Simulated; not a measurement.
# Geometry relaxation of InSe (part 1 of 2)

System: InSe (P1, 8 atoms in the cell).
Method: DFT r2SCAN, scalar-relativistic, plane waves, PAW, no spin polarisation.

The structure derives from a Materials Project entry. It belongs to a series of runs on one base structure; here: all atoms moved at random, sigma 0.1 A a component; relaxed back. Figures and captions count atoms from 1; the log counts them from 0 in places.

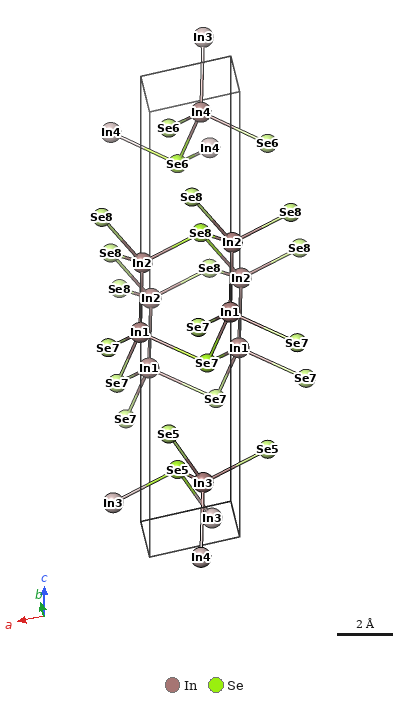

Fig. 1: The starting structure (ball-and-stick view of the cell of the calculation, set on other vectors, seen at an oblique angle; neighbours outside the cell are drawn fainter; atoms are numbered from 1 in the order of the input). Near neighbours in the crystal (not all of them lie inside the picture): In has 1 In at 2.70 to 2.86 Å and 3 Se at 2.41 to 2.87 Å; Se has 3 In at 2.41 to 2.87 Å.

**The input**
```yaml
crystal:
  lattice:
    - [4.0432751705, 0.0, 0.0]
    - [-2.0216375853, 3.5015790121, 0.0]
    - [0.0, 0.0, 17.3942964604]
  atoms:
    - { symbol: In, position: [0.0101659194, 1.034126384, 0.5729750352] }
    - { symbol: In, position: [-0.0146427046, 1.002421586, 0.4180182772] }
    - { symbol: In, position: [0.3350695255, 0.6331031964, 0.9188255717] }
    - { symbol: In, position: [0.3642377528, 0.7027428784, 0.0823858682] }
    - { symbol: Se, position: [0.656267661, 0.3305014409, 0.8449880214] }
    - { symbol: Se, position: [0.6553870512, 0.3125125537, 0.1592985615] }
    - { symbol: Se, position: [0.2925630059, 0.6031930543, 0.6512826554] }
    - { symbol: Se, position: [0.3676184554, 0.7147322398, 0.3522260094] }
basis:
  ecutwfc: 500
kpoints:
  mp_grid: { grid: [6, 6, 2] }
hamiltonian:
  xc: r2scan
scf:
  occupations: { method: gaussian, width: 0.05 }
output:
  forces: true
  stress: true
  eigenvalues: true
relax:
  adjacent_minimum: "off"
  f_tol: 0.01
  max_steps: 80
  cell: { stress_tol: 0.1 }
```

Machine: 2 threads of Arm Neoverse V2, 24 GiB of memory available, shared host.

Launch command:
```bash
dft run input.yaml --threads 2 --pin off --max-ram 5120MiB --backend cpu --events-out ev --progress --plain --runs-dir out
```

**What the program printed**
```
Engine: dft, aarch64-unknown-linux-gnu
Pseudopotentials: kind: paw
Pseudopotential: In, paw, valence charge 13, recommended cutoff 500 eV (meta_gga), In.paw
Pseudopotential: Se, paw, valence charge 16, recommended cutoff 500 eV (meta_gga), Se.paw
Functional definition: r2SCAN
  parameter k0 = 0.174
  parameter k1 = 0.065
  parameter a1 = 4.9479
  exchange = r2scan_x(k0 = k0, k1 = k1, a1 = a1)
  correlation = r2scan_c
Crystal: 8 atoms, lattice volume = 246.266 Å³
Basis set: ecut = 500 eV, 6297 PW (Γ), exchange–correlation on 120×120×512 points (64 copies of the dense FFT grid, shifted against one another)
Bands: 70, of which v1, the nominal top of the filled ones, is band 58 counted from 1 (57 counted from 0)
Symmetry: 1 space group operations
Space group: P1 (ITA 1), of the structure as read, at distance tolerance 6.3e-5 Å
k-points: 40 of 72 (time reversal used)
Non-local potential: In, projectors of the file, l = 0: 2, l = 1: 2, l = 2: 2, l = 3: 2
Non-local potential: Se, projectors of the file, l = 0: 2, l = 1: 2, l = 2: 3, l = 3: 1
PAW form: soft (Blöchl's): semilocal exchange-correlation on the pseudo side does not see the compensation charge
PAW frozen core: In, regenerated for the run's functional (the file was generated under x = pbe(κ = 0.804, μ = 0.2195149727645171), c = pbe(β = 0.06672455060314922))
PAW frozen core: Se, regenerated for the run's functional (the file was generated under x = pbe(κ = 0.804, μ = 0.2195149727645171), c = pbe(β = 0.06672455060314922))
PAW one-centre angular grid: In, 590 points (default); XC on 289 of its mesh's 2783 points in the sphere
PAW one-centre angular grid: Se, 590 points (default); XC on 160 Gauss nodes
Initial density: superposition of atomic densities (neutral atoms: chi_scale 0, normalization atom), corrected by the library's trained network
Initial wavefunctions: pseudopotential atomic-orbital guess
Functional: x = r2scan, c = r2scan; τ floored in thin density (d = 2e-4 eV/Å³)
SCF iter   1: F=—  HF=-44364.468742 eV  |F-HF|=—  |Δ(HF+E_count)|=         —  Δρ=5.71e-3  dr2=7.90e-2  dr2_τ=3.25e-2  ethr=1.77e-3  ⟨swp⟩=6.2  Hψ=11150  notcnv=0  defer=11
preconditioner: auto → Resta (q_TF=auto, 2.407 Å⁻¹)  ε∞=3.0  [insulator: Δε(μ)=0.937 eV  Ē_g=14.703 eV  σ=0.050 eV  W_gap=1.00  n_scr=66 (ndim 8)  ℏωp=20.6 eV  f_vac=0.125  D(μ)=0.00/eV (n_scr^D=0)  ε∞_Penn≈3.0]
SCF iter   2: F=—  HF=-44364.491875 eV  |F-HF|=—  |Δ(HF+E_count)|=   2.31e-2  Δρ=2.49e-3  dr2=1.19e-2  dr2_τ=5.19e-4  ethr=6.81e-5  ⟨swp⟩=3.0  Hψ=5732  notcnv=0  defer=308
SCF iter   3: F=—  HF=-44364.492505 eV  |F-HF|=—  |Δ(HF+E_count)|=   6.30e-4  Δρ=8.10e-4  dr2=4.31e-3  dr2_τ=7.73e-5  ethr=1.02e-5  ⟨swp⟩=2.0  Hψ=3844  notcnv=0  defer=308
SCF iter   4: F=—  HF=-44364.492363 eV  |F-HF|=—  |Δ(HF+E_count)|=   1.42e-4  Δρ=3.59e-4  dr2=9.16e-4  dr2_τ=1.33e-5  ethr=3.71e-6  ⟨swp⟩=2.0  Hψ=2857  notcnv=0  defer=308
SCF iter   5: F=—  HF=-44364.492366 eV  |F-HF|=—  |Δ(HF+E_count)|=   3.32e-6  Δρ=1.30e-4  dr2=5.52e-5  dr2_τ=2.00e-6  ethr=7.90e-7  ⟨swp⟩=2.0  Hψ=2820  notcnv=0  defer=308
SCF iter   6: F=—  HF=-44364.492535 eV  |F-HF|=—  |Δ(HF+E_count)|=   1.69e-4  Δρ=4.15e-5  dr2=5.51e-6  dr2_τ=1.06e-7  ethr=4.76e-8  ⟨swp⟩=2.0  Hψ=4552  notcnv=0  defer=308
SCF iter   7: F=—  HF=-44364.492539 eV  |F-HF|=—  |Δ(HF+E_count)|=   3.57e-6  Δρ=1.07e-5  dr2=6.73e-7  dr2_τ=1.16e-8  ethr=4.75e-9  ⟨swp⟩=2.2  Hψ=3830  notcnv=0  defer=308
SCF iter   8: F=-44364.492539 eV  HF=-44364.492539 eV  |F-HF|=2.74e-8  |Δ(HF+E_count)|=   1.33e-7  Δρ=4.15e-6  dr2=6.55e-8  dr2_τ=2.38e-9  ethr=8.62e-11  ⟨swp⟩=10.7  Hψ=13755  notcnv=0
SCF 1 converged in 8 iterations: F = -44364.492539 eV  dr2 = 6.55e-8
  greatest PAW one-centre occupation: 1.000 electrons in one spin orbital (limit 2), on the Se atom at site 7 (counted from 0), in its partial waves of l = 2
relax step   1: F+E_penalty+E_count = -44364.49253895 eV  Δ(F+E_penalty+E_count) = +0.000e0 eV  max|allowed force component| = 2.068e0 eV/Å  Δτ_max = 0.0000 Å  P = +1.058 GPa  Ω = 246.266 Å³  (8 SCF iters, dr2 threshold 1.00e-7 eV, accepted)
Crystal: 8 atoms, lattice volume = 243.706 Å³
Basis set: ecut = 500 eV, 6235 PW (Γ), exchange–correlation on 120×120×512 points (64 copies of the dense FFT grid, shifted against one another)
Initial density: handed on by an earlier stage of this run
Initial wavefunctions: those handed on with the density
iter 1 solved again at ethr=3.74e-4 eV; its pass at ethr=3.10e-3 eV (dr2=4.34e-1 eV) is discarded
SCF iter   1: F=—  HF=-44364.466337 eV  |F-HF|=—  |Δ(HF+E_count)|=         —  Δρ=1.36e-2  dr2=4.39e-1  dr2_τ=1.43e0  ethr=3.74e-4  ⟨swp⟩=2.4  Hψ=13974  notcnv=0
preconditioner: auto → Resta (q_TF=auto, 2.411 Å⁻¹)  ε∞=3.0  [insulator: Δε(μ)=0.833 eV  Ē_g=14.728 eV  σ=0.050 eV  W_gap=1.00  n_scr=66 (ndim 8)  ℏωp=20.7 eV  f_vac=0.126  D(μ)=0.00/eV (n_scr^D=0)  ε∞_Penn≈3.0]
SCF iter   2: F=—  HF=-44365.154250 eV  |F-HF|=—  |Δ(HF+E_count)|=   6.88e-1  Δρ=5.31e-3  dr2=5.62e-2  dr2_τ=4.00e-3  ethr=3.74e-4  ⟨swp⟩=4.2  Hψ=5382  notcnv=0
SCF iter   3: F=—  HF=-44365.158242 eV  |F-HF|=—  |Δ(HF+E_count)|=   3.99e-3  Δρ=2.26e-3  dr2=1.65e-2  dr2_τ=3.10e-4  ethr=4.84e-5  ⟨swp⟩=2.8  Hψ=4825  notcnv=0  defer=208
SCF iter   4: F=—  HF=-44365.161290 eV  |F-HF|=—  |Δ(HF+E_count)|=   3.05e-3  Δρ=1.02e-3  dr2=1.01e-2  dr2_τ=1.35e-4  ethr=1.42e-5  ⟨swp⟩=2.1  Hψ=3547  notcnv=0  defer=281
SCF iter   5: F=—  HF=-44365.161156 eV  |F-HF|=—  |Δ(HF+E_count)|=   1.33e-4  Δρ=3.09e-4  dr2=4.15e-4  dr2_τ=1.22e-5  ethr=8.72e-6  ⟨swp⟩=2.0  Hψ=2992  notcnv=0  defer=281
SCF iter   6: F=—  HF=-44365.161374 eV  |F-HF|=—  |Δ(HF+E_count)|=   2.17e-4  Δρ=1.12e-4  dr2=4.70e-5  dr2_τ=1.62e-6  ethr=3.58e-7  ⟨swp⟩=2.0  Hψ=4804  notcnv=0  defer=281
SCF iter   7: F=—  HF=-44365.161389 eV  |F-HF|=—  |Δ(HF+E_count)|=   1.51e-5  Δρ=3.85e-5  dr2=3.87e-6  dr2_τ=1.11e-7  ethr=4.05e-8  ⟨swp⟩=2.0  Hψ=4628  notcnv=0  defer=285
SCF iter   8: F=-44365.161393 eV  HF=-44365.161393 eV  |F-HF|=1.87e-7  |Δ(HF+E_count)|=   4.79e-6  Δρ=1.13e-5  dr2=3.47e-7  dr2_τ=2.14e-8  ethr=6.90e-10  ⟨swp⟩=10.7  Hψ=14061  notcnv=0
SCF 2 converged in 8 iterations: F = -44365.161393 eV  dr2 = 3.47e-7
  greatest PAW one-centre occupation: 1.000 electrons in one spin orbital (limit 2), on the Se atom at site 6 (counted from 0), in its partial waves of l = 2
relax step   2: F+E_penalty+E_count = -44365.16139321 eV  Δ(F+E_penalty+E_count) = -6.689e-1 eV  max|allowed force component| = 8.472e-1 eV/Å  Δτ_max = 0.1950 Å  P = +0.889 GPa  Ω = 243.706 Å³  energy of the carried Pulay correction = +1.670e-4 eV  (8 SCF iters, dr2 threshold 8.00e-7 eV, accepted)
Crystal: 8 atoms, lattice volume = 247.529 Å³
Basis set: ecut = 500 eV, 6335 PW (Γ), exchange–correlation on 120×120×512 points (64 copies of the dense FFT grid, shifted against one another)
iter 1 solved again at ethr=6.33e-5 eV; its pass at ethr=3.10e-3 eV (dr2=7.34e-2 eV) is discarded
SCF iter   1: F=—  HF=-44365.009949 eV  |F-HF|=—  |Δ(HF+E_count)|=         —  Δρ=5.43e-3  dr2=7.41e-2  dr2_τ=2.70e-1  ethr=6.33e-5  ⟨swp⟩=3.0  Hψ=12714  notcnv=0
preconditioner: auto → Resta (q_TF=auto, 2.405 Å⁻¹)  ε∞=3.0  [insulator: Δε(μ)=0.950 eV  Ē_g=14.634 eV  σ=0.050 eV  W_gap=1.00  n_scr=66 (ndim 8)  ℏωp=20.6 eV  f_vac=0.134  D(μ)=0.00/eV (n_scr^D=0)  ε∞_Penn≈3.0]
SCF iter   2: F=—  HF=-44365.220718 eV  |F-HF|=—  |Δ(HF+E_count)|=   2.11e-1  Δρ=2.34e-3  dr2=9.80e-3  dr2_τ=7.07e-4  ethr=6.33e-5  ⟨swp⟩=3.8  Hψ=5591  notcnv=0  defer=5
SCF iter   3: F=—  HF=-44365.221585 eV  |F-HF|=—  |Δ(HF+E_count)|=   8.66e-4  Δρ=1.18e-3  dr2=2.60e-3  dr2_τ=5.93e-5  ethr=8.45e-6  ⟨swp⟩=2.0  Hψ=3290  notcnv=0  defer=4
SCF iter   4: F=—  HF=-44365.222549 eV  |F-HF|=—  |Δ(HF+E_count)|=   9.64e-4  Δρ=3.21e-4  dr2=9.52e-4  dr2_τ=1.95e-5  ethr=2.24e-6  ⟨swp⟩=2.0  Hψ=4833  notcnv=0  defer=4
SCF iter   5: F=—  HF=-44365.222497 eV  |F-HF|=—  |Δ(HF+E_count)|=   5.25e-5  Δρ=1.25e-4  dr2=2.03e-4  dr2_τ=2.44e-6  ethr=8.21e-7  ⟨swp⟩=2.0  Hψ=5014  notcnv=0  defer=5
SCF iter   6: F=—  HF=-44365.222645 eV  |F-HF|=—  |Δ(HF+E_count)|=   1.49e-4  Δρ=5.72e-5  dr2=1.34e-5  dr2_τ=4.54e-7  ethr=1.75e-7  ⟨swp⟩=1.4  Hψ=2830  notcnv=0  defer=5
SCF iter   7: F=—  HF=-44365.222649 eV  |F-HF|=—  |Δ(HF+E_count)|=   4.03e-6  Δρ=1.83e-5  dr2=9.79e-7  dr2_τ=2.16e-8  ethr=1.15e-8  ⟨swp⟩=2.0  Hψ=4172  notcnv=0  defer=5
SCF iter   8: F=-44365.222651 eV  HF=-44365.222651 eV  |F-HF|=3.88e-8  |Δ(HF+E_count)|=   1.20e-6  Δρ=4.87e-6  dr2=8.09e-8  dr2_τ=4.07e-9  ethr=6.90e-10  ⟨swp⟩=7.1  Hψ=11553  notcnv=0
SCF 3 converged in 8 iterations: F = -44365.222651 eV  dr2 = 8.09e-8
relax step   3: F+E_penalty+E_count = -44365.22265053 eV  Δ(F+E_penalty+E_count) = -6.126e-2 eV  max|allowed force component| = 2.816e-2 eV/Å  Δτ_max = 0.0703 Å  P = -0.012 GPa  Ω = 247.529 Å³  energy of the carried Pulay correction = -8.173e-5 eV  (8 SCF iters, dr2 threshold 8.00e-7 eV, accepted)
Crystal: 8 atoms, lattice volume = 246.284 Å³
Basis set: ecut = 500 eV, 6301 PW (Γ), exchange–correlation on 120×120×512 points (64 copies of the dense FFT grid, shifted against one another)
iter 1 solved again at ethr=8.08e-6 eV; its pass at ethr=3.10e-3 eV (dr2=9.38e-3 eV) is discarded
SCF iter   1: F=—  HF=-44365.202104 eV  |F-HF|=—  |Δ(HF+E_count)|=         —  Δρ=1.92e-3  dr2=9.47e-3  dr2_τ=2.71e-2  ethr=8.08e-6  ⟨swp⟩=3.3  Hψ=12606  notcnv=0
preconditioner: auto → Resta (q_TF=auto, 2.407 Å⁻¹)  ε∞=3.0  [insulator: Δε(μ)=0.919 eV  Ē_g=14.652 eV  σ=0.050 eV  W_gap=1.00  n_scr=66 (ndim 8)  ℏωp=20.6 eV  f_vac=0.125  D(μ)=0.00/eV (n_scr^D=0)  ε∞_Penn≈3.0]
SCF iter   2: F=—  HF=-44365.222950 eV  |F-HF|=—  |Δ(HF+E_count)|=   2.08e-2  Δρ=9.06e-4  dr2=1.33e-3  dr2_τ=6.81e-5  ethr=8.08e-6  ⟨swp⟩=2.4  Hψ=4904  notcnv=0  defer=2
SCF iter   3: F=—  HF=-44365.223147 eV  |F-HF|=—  |Δ(HF+E_count)|=   1.96e-4  Δρ=4.49e-4  dr2=3.43e-4  dr2_τ=8.09e-6  ethr=1.14e-6  ⟨swp⟩=2.5  Hψ=4246  notcnv=0  defer=2
SCF iter   4: F=—  HF=-44365.223294 eV  |F-HF|=—  |Δ(HF+E_count)|=   1.47e-4  Δρ=2.08e-4  dr2=3.30e-4  dr2_τ=3.60e-6  ethr=2.96e-7  ⟨swp⟩=3.0  Hψ=5112  notcnv=0  defer=2
SCF iter   5: F=—  HF=-44365.223295 eV  |F-HF|=—  |Δ(HF+E_count)|=   6.08e-7  Δρ=6.44e-5  dr2=1.48e-5  dr2_τ=4.45e-7  ethr=2.84e-7  ⟨swp⟩=1.4  Hψ=2825  notcnv=0  defer=2
SCF iter   6: F=—  HF=-44365.223453 eV  |F-HF|=—  |Δ(HF+E_count)|=   1.58e-4  Δρ=2.07e-5  dr2=1.21e-6  dr2_τ=6.13e-8  ethr=1.28e-8  ⟨swp⟩=2.0  Hψ=5090  notcnv=0  defer=2
SCF iter   7: F=—  HF=-44365.223454 eV  |F-HF|=—  |Δ(HF+E_count)|=   6.78e-7  Δρ=5.77e-6  dr2=9.31e-8  dr2_τ=2.34e-9  ethr=1.05e-9  ⟨swp⟩=2.0  Hψ=4292  notcnv=0  defer=2
SCF iter   8: F=-44365.223454 eV  HF=-44365.223454 eV  |F-HF|=1.57e-9  |Δ(HF+E_count)|=   1.23e-7  Δρ=1.39e-6  dr2=5.02e-9  dr2_τ=3.35e-10  ethr=4.27e-11  ⟨swp⟩=7.4  Hψ=10710  notcnv=0
SCF 4 converged in 8 iterations: F = -44365.223454 eV  dr2 = 5.02e-9
relax step   4: F+E_penalty+E_count = -44365.22345409 eV  Δ(F+E_penalty+E_count) = -8.036e-4 eV  max|allowed force component| = 8.062e-3 eV/Å  Δτ_max = 0.0301 Å  P = +0.017 GPa  Ω = 246.284 Å³  energy of the carried Pulay correction = -1.183e-6 eV  (8 SCF iters, dr2 threshold 4.96e-8 eV, accepted)
Initial wavefunctions: pseudopotential atomic-orbital guess (no wavefunctions were taken with the density)
iter 1 solved again at ethr=1.81e-8 eV; its pass at ethr=3.10e-3 eV (dr2=2.09e-5 eV) is discarded
SCF iter   1: F=—  HF=-44365.223293 eV  |F-HF|=—  |Δ(HF+E_count)|=         —  Δρ=1.44e-5  dr2=1.49e-8  dr2_τ=6.68e-9  ethr=1.81e-8  ⟨swp⟩=3.2  Hψ=18610  notcnv=0
preconditioner: auto → Resta (q_TF=auto, 2.407 Å⁻¹)  ε∞=3.0  [insulator: Δε(μ)=0.938 eV  Ē_g=14.647 eV  σ=0.050 eV  W_gap=1.00  n_scr=66 (ndim 8)  ℏωp=20.6 eV  f_vac=0.126  D(μ)=0.00/eV (n_scr^D=0)  ε∞_Penn≈3.0]
SCF iter   2: F=—  HF=-44365.223455 eV  |F-HF|=—  |Δ(HF+E_count)|=   1.62e-4  Δρ=7.29e-6  dr2=4.07e-9  dr2_τ=3.64e-8  ethr=1.29e-11  ⟨swp⟩=2.5  Hψ=5162  notcnv=0
SCF iter   3: F=—  HF=-44365.223455 eV  |F-HF|=—  |Δ(HF+E_count)|=   4.56e-7  Δρ=1.01e-6  dr2=4.10e-10  dr2_τ=6.62e-10  ethr=3.51e-12  ⟨swp⟩=2.0  Hψ=4298  notcnv=0
SCF iter   4: F=-44365.223455 eV  HF=-44365.223455 eV  |F-HF|=8.00e-11  |Δ(HF+E_count)|=   9.43e-9  Δρ=1.72e-7  dr2=6.33e-11  dr2_τ=1.20e-11  ethr=1.00e-12  ⟨swp⟩=5.8  Hψ=9471  notcnv=0
SCF 5 converged in 4 iterations: F = -44365.223455 eV  dr2 = 6.33e-11
relax step   5: F+E_penalty+E_count = -44365.22345530 eV  Δ(F+E_penalty+E_count) = -1.212e-6 eV  max|allowed force component| = 8.050e-3 eV/Å  Δτ_max = 0.0000 Å  P = +0.016 GPa  Ω = 246.284 Å³  stress off target by 8.79e-2 GPa  SCF on the basis re-selected at this cell (its energy is not comparable with the rows above)  (4 SCF iters)
```

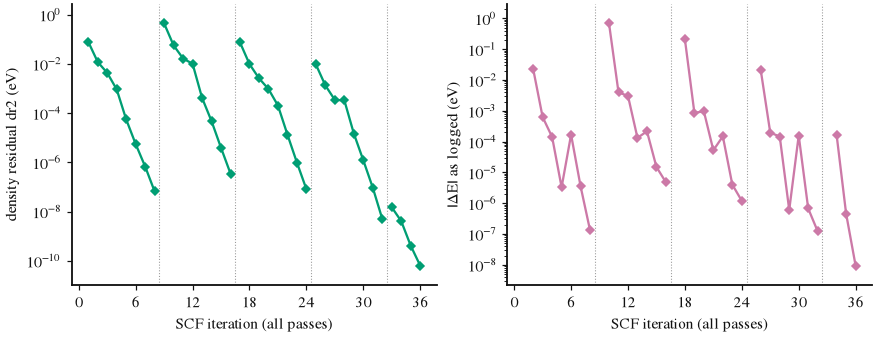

Fig. 2: Convergence of the self-consistent field: density residual dr2 and size of the energy change against the SCF iteration. The dotted lines part the SCF passes of the relaxation: geometry steps, rejected trials and re-solves on a re-selected basis. The 5 passes take 4 to 8 iterations each, 36 in all.

Run time: the r2SCAN cell relaxation behind this (8 atoms in its input) took 5.3 min of wall time on 2 threads of Arm Neoverse V2. The machine was shared, and the program was a development build.
